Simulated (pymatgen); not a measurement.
# Simulated X-ray powder pattern of ScFeGe

ScFeGe is hexagonal, space group P6̄2m (No. 189). The X-ray powder pattern was calculated from the crystal structure from 0° to 85° for Co Kα radiation (1.7903 Å) (kinematic theory, neutral, spherical atoms, B factors of 1.2 to 1.7 Å²). Lines under 0.5 % of the strongest are left out.

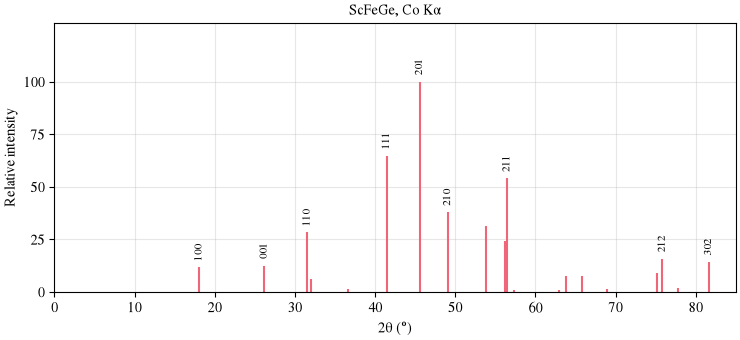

**Which spacing of lattice planes gives the strongest line?** d = λ / (2 sin θ) = 1.7903 / (2 × sin 22.775°) = 2.312 Å; the planes are (201).

**Where would the line at 56.46° stand with Cu Kα radiation (1.54184 Å)?** The spacing stays at 1.892 Å, so sin θ = 1.54184 / (2 × 1.892) = 0.4075 and 2θ = 48.1°.

**(210) stands at 49.07° and (002) at 53.88°. What are a and c of this hexagonal cell?** (210) gives a = d√(4(h² + hk + k²)/3) = 2.155 × 3.055 = 6.59 Å; (002) gives c = 2d = 2 × 1.976 = 3.95 Å.

**How many lines reach a fifth of the strongest?** Seven: at 31.6°, 41.4°, 45.5°, 49.1°, 53.9°, 56.2° and 56.5°.

Cost of the run (pymatgen, X-ray powder pattern, ScFeGe): 1.2 s of wall time on 1 thread of Arm Neoverse V2, shared host.
